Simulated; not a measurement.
# How volume shifts the phonons of BePd

BePd (space group Pm3̄m, No. 221); a = 2.797 Å. Phonons computed with PBEsol in the unnamed code at this volume V and at 0.97 and 1.03 V.

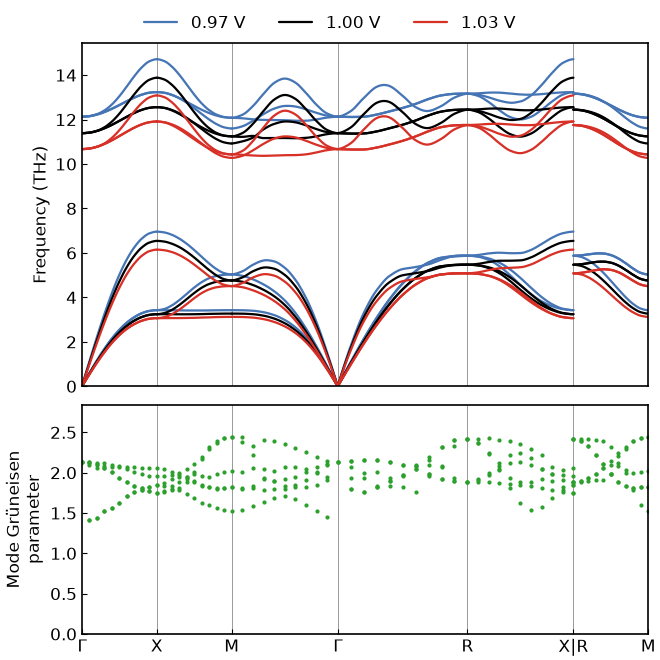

From 97 to 103 % of the volume the highest frequency goes from 14.72 THz to 13.09 THz. Every branch softens as the crystal expands. The lower panel gives the mode Grüneisen parameters, −d ln ω / d ln V, one dot for each branch and wavevector. Their median on this path is 1.97.

Wall times in the study that this comes from, which may hold more runs than are used here (unnamed code, PBEsol, BePd, 2 atoms, cutoff 420 eV), all on 4 threads of Intel Xeon Platinum 8375C at 2.90GHz (Ice Lake), shared host:

| run | k-mesh | q-mesh | runs | wall time |
| --- | --- | --- | --- | --- |
| SCF | 6×6×6 | – | 1 | 0.29 s |
| cell relaxation | 14×14×14 | – | 1 | 2.3 s |
| cell relaxation | 16×16×16 | – | 1 | 1.6 s |
| DFPT phonons | 16×16×16 | – | 1 | 6.6 s |
| DFPT phonons | 16×16×16 | 4×4×4 | 3 | 3.1 to 3.3 min each |
| SCF | 16×16×16 | – | 2 | 0.81 to 1 s each |
